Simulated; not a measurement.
# Y2C: energies, forces and stress near the listed structure

How do energy, forces, pressure and gap of Y2C change under further strains and shifts, swapped elements, distortions that keep the symmetry? Each case is one self-consistent run.

Computed with an electronic-structure code (DFT PBE, scalar-relativistic, plane waves, PAW, unless a step's input says otherwise).

1 further run of the same task is left out (set aside as unsound or not needed).

## 1. The starting structure

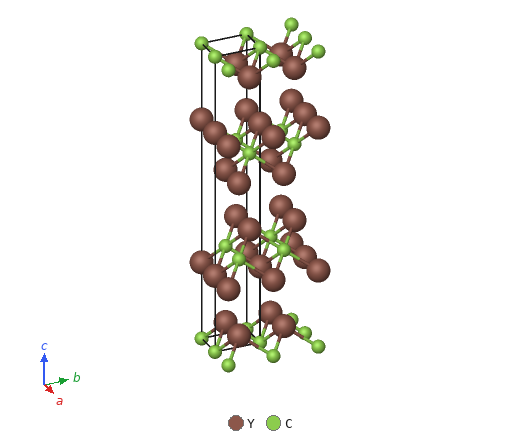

Start, viewed slightly off an axis; yttrium brown, carbon green. 2×2×1 cells are drawn. Atoms on the faces are drawn again on the opposite ones. The cell drawn here is the conventional one.

Structure file:

```cif
data_structure
_symmetry_space_group_name_H-M 'R-3m:H'
_symmetry_Int_Tables_number 166
_cell_length_a 3.6248
_cell_length_b 3.6248
_cell_length_c 17.9640
_cell_angle_alpha 90.000
_cell_angle_beta 90.000
_cell_angle_gamma 120.000
_cell_volume 204.41
loop_
_atom_site_label
_atom_site_type_symbol
_atom_site_symmetry_multiplicity
_atom_site_Wyckoff_symbol
_atom_site_fract_x
_atom_site_fract_y
_atom_site_fract_z
_atom_site_occupancy
Y1 Y 6 c 0.00000 0.00000 0.25793 1
C1 C 3 a 0.00000 0.00000 0.00000 1
```

The structure comes from the Crystallography Open Database.

## 2. Substitution of an element, cell strained: C → Pb, first probe

Against the listed cell: Pb takes all sites of C, and lengths are scaled by 1.092 as a first guess of the size; strain xx, yy, zz, yz, xz, xy = +2.7, +2.7, +2.7, +0.0, +0.0, +0.0 %.

The input, input.yaml:

```yaml
crystal:
  lattice:
    - [2.03202316, 1.1731891184, 6.7135431111]
    - [-2.03202316, 1.1731891184, 6.7135431111]
    - [0.0, -2.3463782369, 6.7135431111]
  atoms:
    - { symbol: "Y", position: [0.25793, 0.25793, 0.25793] }
    - { symbol: "Y", position: [0.74207, 0.74207, 0.74207] }
    - { symbol: Pb, position: [0.0, 0.0, 0.0] }
basis:
  ecutwfc: 420
kpoints:
  mp_grid: { grid: [6, 6, 6] }
hamiltonian:
  xc: pbe
scf:
  occupations: { method: gaussian, width: 0.1 }
output:
  forces: true
  stress: true
  eigenvalues: true
```

Command:

```sh
> dft run input.yaml --threads 1 --pin off --max-ram 1331MiB --backend cpu --events-out ev --progress --plain --runs-dir out
```

Log, cut to the lines that bear on the results:

```text
[...]
SCF converged after 7 iterations
Free energy (F): -19602.605976 eV
[...]
E sigma→0 (E₀):  -19602.599273 eV
Entropy (-TS):   -0.013405 eV (-4.468 meV/atom)
Fermi energy:    9.606736 eV
[...]
--- Forces (eV/Å), atoms counted from 1 ---
  atom   1  Y      0.00000000     0.00000000    -3.27572434
  atom   2  Y      0.00000000    -0.00000000     3.27572434
  atom   3  Pb    -0.00000000     0.00000000     0.00000000
[...]
--- Stress (GPa, compression-positive) ---
       16.514843       0.000000       0.000000
        0.000000      16.514843       0.000000
        0.000000       0.000000      12.175659
  P = ⅓ Tr σ = 15.0684 GPa (150.684 kbar)
--- Band table (eV; the first three rows and the last of 32) ---
  k-point 0: bands = ["-33.1485", "-33.1280", "-13.3702", "-13.2313", "-13.2313", "-13.1273", "-13.1273", "-13.1099", "-6.9956", "-6.9956", "-6.9382", "-6.9382", "-6.9336", "0.0671", "6.2604", "8.1841", "8.8729", "8.8729", "11.0907", "11.0907", "11.2178", "12.4760"]
[...]
```

Wall time 11 s (1 thread of an x86-64 CPU, shared host); peak memory 0.4 GiB.

## 3. One element swapped, cell strained: C → Pb

Changes to input.yaml since step 2:

```diff
@@ -12,3 +12,3 @@
 kpoints:
-  mp_grid: { grid: [6, 6, 6] }
+  mp_grid: { grid: [12, 12, 12] }
 hamiltonian:
```

Command:

```sh
> dft run input.yaml --threads 1 --pin off --max-ram 1331MiB --backend cpu --events-out ev --progress --plain --runs-dir out
```

Log, cut to the lines that bear on the results:

```text
Warning: RAYON_NUM_THREADS=1 ignored (pool sized by the plan → 1); use --threads N
[...]
Pseudopotentials: kind: paw
Pseudopotential: Y, paw, valence charge 11, recommended cutoff 420 eV (normal), Y.paw
Pseudopotential: Pb, paw, valence charge 14, recommended cutoff 420 eV (normal), Pb.paw
Functional definition: PBE
[...]
Crystal: 3 atoms, lattice volume = 96.028 Å³
Basis set: ecut = 420 eV, 1889 PW (Γ), FFT grids on a1−a3, a2−a3, a3, exchange–correlation on 60×60×96 points (8 copies of the dense FFT grid, shifted against one another)
Bands: 22, of which v1, the nominal top of the filled ones, is band 18 counted from 1 (17 counted from 0)
Symmetry: 12 space group operations
Space group: R-3m (ITA 166), of the structure as read, at distance tolerance 4.6e-5 Å
k-points: 189 of 1728
[...]
SCF iter   1: F=—  HF=-19602.594654 eV  |F-HF|=—  |Δ(HF+E_count)|=         —  Δρ=2.48e-3  dr2=9.09e-3  ethr=1.77e-3  ⟨swp⟩=6.0  Hψ=18938  notcnv=0
[...]
SCF iter   7: F=-19602.596262 eV  HF=-19602.596262 eV  |F-HF|=1.75e-9  |Δ(HF+E_count)|=   4.19e-8  Δρ=1.96e-6  dr2=6.20e-9  ethr=2.78e-10  ⟨swp⟩=6.6  Hψ=17555  notcnv=0
[...]
SCF converged after 7 iterations
Free energy (F): -19602.596262 eV
[...]
E sigma→0 (E₀):  -19602.586729 eV
Entropy (-TS):   -0.019067 eV (-6.356 meV/atom)
Fermi energy:    9.596643 eV
[...]
--- Forces (eV/Å), atoms counted from 1 ---
  atom   1  Y     -0.00000000     0.00000000    -3.25318251
  atom   2  Y     -0.00000000    -0.00000000     3.25318251
  atom   3  Pb    -0.00000000     0.00000000     0.00000000
[...]
--- Stress (GPa, compression-positive) ---
       16.523615       0.000000       0.000000
        0.000000      16.523615       0.000000
        0.000000       0.000000      12.206364
  P = ⅓ Tr σ = 15.0845 GPa (150.845 kbar)
--- Band table (eV; the first three rows and the last of 189) ---
[... band rows left out ...]
[...]
```

Wall time 42 s (1 thread of an x86-64 CPU, shared host); peak memory 0.6 GiB.

## 4. A change within a subgroup

What differs from the listed cell: strain xx, yy, zz, yz, xz, xy = -0.8, +3.0, +7.1, +0.7, -1.1, +3.2 %; atoms moved by 0.25 Å root mean square, at most 0.35 Å.

The input, input.yaml:

```yaml
crystal:
  lattice:
    - [1.7640143229, 1.1761416805, 6.4002629284]
    - [-1.8333478753, 1.058515672, 6.4418035773]
    - [-0.1365338877, -2.1157356725, 6.4002517343]
  atoms:
    - { symbol: "Y", position: [0.3122807341, 0.2488488441, 0.2153984379] }
    - { symbol: "Y", position: [0.7846015621, 0.7511511559, 0.6877192659] }
    - { symbol: C, position: [-0.0968822961, 0.0, 0.0968822961] }
basis:
  ecutwfc: 420
kpoints:
  mp_grid: { grid: [12, 12, 12] }
hamiltonian:
  xc: pbe
scf:
  occupations: { method: gaussian, width: 0.1 }
output:
  forces: true
  stress: true
  eigenvalues: true
```

Command:

```sh
> dft run input.yaml --threads 1 --pin off --max-ram 1331MiB --backend cpu --events-out ev --progress --plain --runs-dir out
```

Log, cut to the lines that bear on the results:

```text
Warning: 1 symmetry operations that the atoms keep within the bar at which the run's group was sought (crystal.symmetry.tolerance 1.0e-5, or twice it) were not taken beside the 1 unitary ones that the detection took (of a slab, those that keep its plane). If the more symmetric cell is [...]
Warning: RAYON_NUM_THREADS=1 ignored (pool sized by the plan → 1); use --threads N
[...]
[... 2 set-up lines as earlier in the session ...]
Pseudopotential: C, paw, valence charge 4, recommended cutoff 420 eV (normal), C.paw
[... 1 set-up line as earlier in the session ...]
[...]
Crystal: 3 atoms, lattice volume = 74.510 Å³
Basis set: ecut = 420 eV, 1441 PW (Γ), FFT grids on a1−a2, a2−a3, a3, exchange–correlation on 50×50×96 points (8 copies of the dense FFT grid, shifted against one another)
Bands: 17, of which v1, the nominal top of the filled ones, is band 13 counted from 1 (12 counted from 0)
Symmetry: 1 space group operations
Space group: P1 (ITA 1), of the structure as read, at distance tolerance 4.2e-5 Å
k-points: 868 of 1728 (time reversal used)
[...]
SCF iter   1: F=—  HF=-7948.438718 eV  |F-HF|=—  |Δ(HF+E_count)|=         —  Δρ=3.70e-3  dr2=2.23e-2  ethr=1.77e-3  ⟨swp⟩=5.0  Hψ=66795  notcnv=0
[...]
SCF iter   7: F=-7948.433893 eV  HF=-7948.433893 eV  |F-HF|=6.36e-9  |Δ(HF+E_count)|=   1.73e-7  Δρ=6.54e-6  dr2=3.17e-8  ethr=3.85e-10  ⟨swp⟩=5.1  Hψ=64375  notcnv=0
[...]
SCF converged after 7 iterations
Free energy (F): -7948.433893 eV
[...]
E sigma→0 (E₀):  -7948.429135 eV
Entropy (-TS):   -0.009515 eV (-3.172 meV/atom)
Fermi energy:    8.853839 eV
[...]
--- Forces (eV/Å), atoms counted from 1 ---
  atom   1  Y     -1.49795658    -0.56523413    -0.25945381
  atom   2  Y      0.25947510    -1.57993428     0.25944988
  atom   3  C      1.23850387     2.14520772     0.00000407
[...]
--- Stress (GPa, compression-positive) ---
        1.305033      -1.892699       5.474812
       -1.892699      -0.881511      -3.161118
        5.474812      -3.161118      -2.621425
  P = ⅓ Tr σ = -0.7326 GPa (-7.326 kbar)
--- Band table (eV; the first three rows and the last of 868) ---
  k-point 0: bands = ["-33.5420", "-33.4955", "-13.8522", "-13.4330", "-13.4294", "-13.3683", "-13.3568", "-13.3228", "-0.3789", "5.4487", "6.5583", "7.4938", "7.7058", "9.9479", "10.3922", "10.8957", "11.4835"]
[...]
```

Wall time 3 min (1 thread of an x86-64 CPU, shared host); peak memory 1.2 GiB.

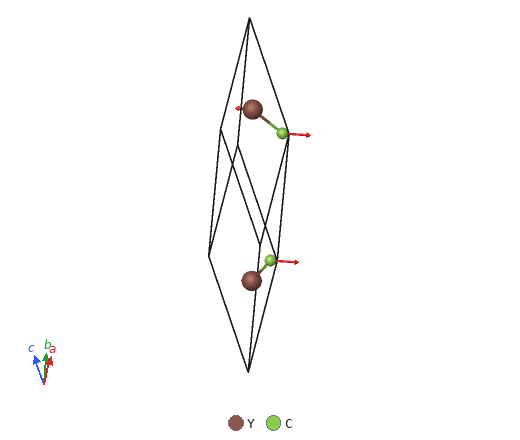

The distorted cell with the forces as red arrows; the longest stands for 2.48 eV/Å.

## 5. A change within the space group

The change: strain xx, yy, zz, yz, xz, xy = +3.8, +3.8, -5.2, +0.0, +0.0, +0.0 %; atoms moved by 0.03 Å root mean square, at most 0.04 Å.

The input, input.yaml:

```yaml
crystal:
  lattice:
    - [1.8812005469, 1.0861116422, 5.6763246]
    - [-1.8812005469, 1.0861116422, 5.6763246]
    - [0.0, -2.1722232843, 5.6763246]
  atoms:
    - { symbol: "Y", position: [0.2558846679, 0.2558846679, 0.2558846679] }
    - { symbol: "Y", position: [0.7441153321, 0.7441153321, 0.7441153321] }
    - { symbol: C, position: [0.0, 0.0, 0.0] }
basis:
  ecutwfc: 420
kpoints:
  mp_grid: { grid: [15, 15, 15] }
hamiltonian:
  xc: pbe
scf:
  occupations: { method: gaussian, width: 0.1 }
output:
  forces: true
  stress: true
  eigenvalues: true
```

Command:

```sh
> dft run input.yaml --threads 1 --pin off --max-ram 1331MiB --backend cpu --events-out ev --progress --plain --runs-dir out
```

Log, cut to the lines that bear on the results:

```text
Warning: RAYON_NUM_THREADS=1 ignored (pool sized by the plan → 1); use --threads N
[...]
[... 4 set-up lines as earlier in the session ...]
[...]
Crystal: 3 atoms, lattice volume = 69.587 Å³
Basis set: ecut = 420 eV, 1357 PW (Γ), FFT grids on a1−a3, a2−a3, a3, exchange–correlation on 54×54×90 points (8 copies of the dense FFT grid, shifted against one another)
Bands: 17, of which v1, the nominal top of the filled ones, is band 13 counted from 1 (12 counted from 0)
[... 1 set-up line as earlier in the session ...]
Space group: R-3m (ITA 166), of the structure as read, at distance tolerance 4.1e-5 Å
k-points: 344 of 3375
[...]
SCF iter   1: F=—  HF=-7948.992416 eV  |F-HF|=—  |Δ(HF+E_count)|=         —  Δρ=2.21e-3  dr2=4.98e-3  ethr=1.77e-3  ⟨swp⟩=4.5  Hψ=25878  notcnv=0
[...]
SCF iter   7: F=-7948.991023 eV  HF=-7948.991023 eV  |F-HF|=6.21e-9  |Δ(HF+E_count)|=   2.39e-8  Δρ=3.41e-6  dr2=1.32e-8  ethr=3.85e-10  ⟨swp⟩=5.0  Hψ=22990  notcnv=0
[...]
SCF converged after 7 iterations
Free energy (F): -7948.991023 eV
[...]
E sigma→0 (E₀):  -7948.981709 eV
Entropy (-TS):   -0.018629 eV (-6.210 meV/atom)
Fermi energy:    9.403854 eV
[...]
--- Forces (eV/Å), atoms counted from 1 ---
  atom   1  Y      0.00000000     0.00000000     0.47545397
  atom   2  Y     -0.00000000    -0.00000000    -0.47545397
  atom   3  C     -0.00000000     0.00000000     0.00000000
[...]
--- Stress (GPa, compression-positive) ---
       -5.975850       0.000000      -0.000000
        0.000000      -5.975850       0.000000
       -0.000000       0.000000       3.916210
  P = ⅓ Tr σ = -2.6785 GPa (-26.785 kbar)
--- Band table (eV; the first three rows and the last of 344) ---
  k-point 0: bands = ["-32.7033", "-32.6227", "-13.0601", "-12.5815", "-12.5815", "-12.4836", "-12.4836", "-12.4356", "0.3247", "6.3772", "7.7347", "8.0308", "8.0308", "11.2080", "11.2080", "12.3090", "13.3633"]
[...]
```

Run time: 46 s. Hardware: 1 thread of an x86-64 CPU, shared host; peak memory 0.6 GiB.

## 6. Substitution of an element, cell strained: C → Sn, first probe

Against the listed cell: Sn takes all sites of C, and lengths are scaled by 1.083 as a first guess of the size; strain xx, yy, zz, yz, xz, xy = +0.7, +0.7, +2.2, +0.0, +0.0, +0.0 %; atoms moved by 0.06 Å root mean square, at most 0.07 Å.

The input, input.yaml:

```yaml
crystal:
  lattice:
    - [1.9755342973, 1.1405752583, 6.6241767808]
    - [-1.9755342973, 1.1405752583, 6.6241767808]
    - [0.0, -2.2811505166, 6.6241767808]
  atoms:
    - { symbol: "Y", position: [0.2620206642, 0.2620206642, 0.2620206642] }
    - { symbol: "Y", position: [0.7379793358, 0.7379793358, 0.7379793358] }
    - { symbol: Sn, position: [0.0, 0.0, 0.0] }
basis:
  ecutwfc: 420
kpoints:
  mp_grid: { grid: [6, 6, 6] }
hamiltonian:
  xc: pbe
scf:
  occupations: { method: gaussian, width: 0.1 }
output:
  forces: true
  stress: true
  eigenvalues: true
```

Command:

```sh
> dft run input.yaml --threads 1 --pin off --max-ram 1331MiB --backend cpu --events-out ev --progress --plain --runs-dir out
```

Log, cut to the lines that bear on the results:

```text
[...]
SCF converged after 7 iterations
Free energy (F): -13719.846530 eV
[...]
E sigma→0 (E₀):  -13719.836382 eV
Entropy (-TS):   -0.020297 eV (-6.766 meV/atom)
Fermi energy:    9.841115 eV
[...]
--- Forces (eV/Å), atoms counted from 1 ---
  atom   1  Y      0.00000000     0.00000000    -4.61431425
  atom   2  Y     -0.00000000     0.00000000     4.61431425
  atom   3  Sn    -0.00000000     0.00000000     0.00000000
[...]
--- Stress (GPa, compression-positive) ---
       25.399201       0.000000       0.000000
        0.000000      25.399201      -0.000000
        0.000000      -0.000000      20.041682
  P = ⅓ Tr σ = 23.6134 GPa (236.134 kbar)
--- Band table (eV; the first three rows and the last of 32) ---
  k-point 0: bands = ["-32.4659", "-32.4286", "-12.8399", "-12.8007", "-12.8007", "-12.4583", "-12.4583", "-12.4297", "-10.7925", "-10.7925", "-10.7245", "-10.5752", "-10.5752", "1.5493", "6.3797", "8.6886", "8.9720", "8.9720", "11.2391", "11.2391", "11.5493", "12.7867"]
[...]
```

It took 8.6 s on 1 thread of an x86-64 CPU, shared host; peak memory 0.39 GiB.

## 7. Summary of results

```
step                                        case  energy (meV/atom)  pressure (GPa)  largest force (eV/Å)  gap on the mesh (eV)
   3  one element swapped, cell strained: C → Pb                n/a            15.1                  3.25                  0.00
   4                  a change within a subgroup               +0.0            -0.7                  2.48                  0.00
   5             a change within the space group            -184.2*            -2.7                  0.48                  0.00
```

Energies are counted from step 4, with the smearing taken to zero; a star marks another k mesh, which can shift energies by itself, so starred rows don't rank against the others. Other atoms or functionals have another zero of energy (n/a). A gap of 0.00 means none on the mesh at this level.

Among the distorted cells of the listed formula and level the largest force, 2.48 eV/Å, acts on C3 in step 4. The distorted cells of the listed formula and level show no gap on the mesh. The runs treat Pb without spin-orbit coupling.
